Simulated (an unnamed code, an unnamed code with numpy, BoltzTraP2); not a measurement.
# Ga2O3: Seebeck coefficient, 900 K against p-type doping, fitted and tested on a withheld row

System: Ga2O3, 4 Ga and 6 O in the cell, space group C2/m. Cell as run: a = 6.293, b = 6.293, c = 5.798 Å, angles 103.4, 103.4, 27.9°, 10 atoms. From the study “Ga2O3: band edges, effective masses and transport”.

Method: DFT PBEsol, scalar-relativistic, plane waves, PAW (unnamed code). Settings shared by all rows: cutoff 420 eV, Gaussian occupations. Semilocal functionals usually give gaps that are too small, and light masses that are too light along with them. Spin–orbit coupling is left out, which can shift and split bands of the heavier elements. The cell is held at the given size, where this functional leaves a pressure of 1.9 GPa; gaps, masses and elastic constants belong to that cell.

Boltzmann transport in rigid bands with a constant relaxation time, without phonon drag. Mean of the diagonal.

Results; the value marked ? is withheld:

| p-type doping (cm⁻³) | Seebeck coefficient, 900 K (μV/K) |
| --- | --- |
| 1.000e17 | 1057.0 |
| 1.000e18 | 858.6 |
| 3.000e18 | 763.9 |
| 1.000e19 | 660.2 |
| 3.000e19 | 565.5 |
| 1.000e20 | 461.8 |
| 3.000e20 | ? |
| 1.000e21 | 263.4 |

What Seebeck coefficient, 900 K should the row at p-type doping = 3.000e20 cm⁻³ hold? Fit a suitable law to the other rows.

**Law.** For a non-degenerate semiconductor the Seebeck coefficient moves by (k/e) ln 10 = 198 μV/K for each decade of carriers, a straight line in log10 n. Only rows with |S| over 200 μV/K (a picked bound, near the onset of degeneracy) and past any maximum of |S| are used. In symbols, S = c0 + c1 log10 n, with Seebeck coefficient, 900 K in μV/K.

**Fit.** Least squares on 7 rows: the means are 18.9934 for log10 n and 661.486 for the value; the sums about the means are Sxx = 10.5008 and Sxy = -2083.35. So c1 = Sxy/Sxx = -198.4 and c0 = 661.486 − c1 × 18.9934 = 4429.78.

| p-type doping (cm⁻³) | log10 n | computed | fit | computed − fit |
| --- | --- | --- | --- | --- |
| 1.000e17 | 17 | 1057.0 | 1056.98 | 0.02 |
| 1.000e18 | 18 | 858.6 | 858.58 | 0.02 |
| 3.000e18 | 18.477 | 763.9 | 763.94 | -0.04 |
| 1.000e19 | 19 | 660.2 | 660.18 | 0.02 |
| 3.000e19 | 19.477 | 565.5 | 565.54 | -0.04 |
| 1.000e20 | 20 | 461.8 | 461.78 | 0.02 |
| 1.000e21 | 21 | 263.4 | 263.38 | 0.02 |

The slope is -198 μV/K a decade, 100 % of the non-degenerate 198.

**Prediction.** At p-type doping = 3.000e20 cm⁻³, log10 n = 20.477, so the law predicts 367.14 μV/K. The computed value is 367.1 μV/K, within one unit of its last digit of the prediction. The row lies between fitted rows, so this is an interpolation. The miss is of the size of the rounding of the printed values.

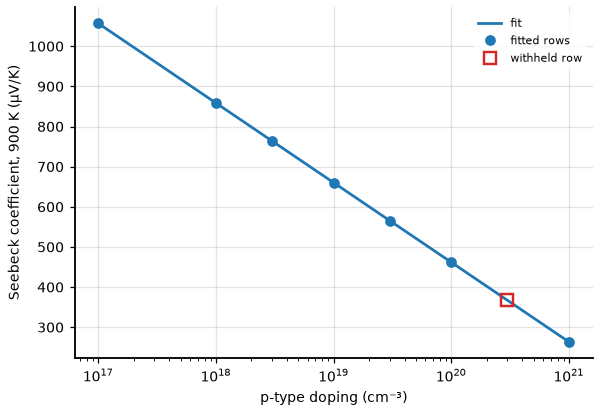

The rows, the fitted law and the withheld row.

Measured cost of this study's runs, whether or not they are used above (unnamed code, PBEsol, Ga2O3, 10 atoms, cutoff 420 eV), all on 4 threads of Arm Neoverse V1, shared host:

| run | k-mesh | dense mesh | runs | wall time |
| --- | --- | --- | --- | --- |
| SCF | 6×6×4 | – | 1 | 4.2 s |
| relaxation of atoms | 10×10×6 | – | 1 | 1.7 min |
| SCF, dense-mesh levels and bands, from a saved state | 10×10×6 | 12×12×8 | 1 | 34 s |
| SCF and states at listed k-points, from a saved state | 10×10×6 | – | 3 | 15 to 23 s each |

Each time is that of one step. Some steps read the files of earlier runs, which need not all be listed here.

[Hosts, paths, dates, database ids (printed as entryN), source tags and the programs' standing remarks are cut or masked in the printed files.]
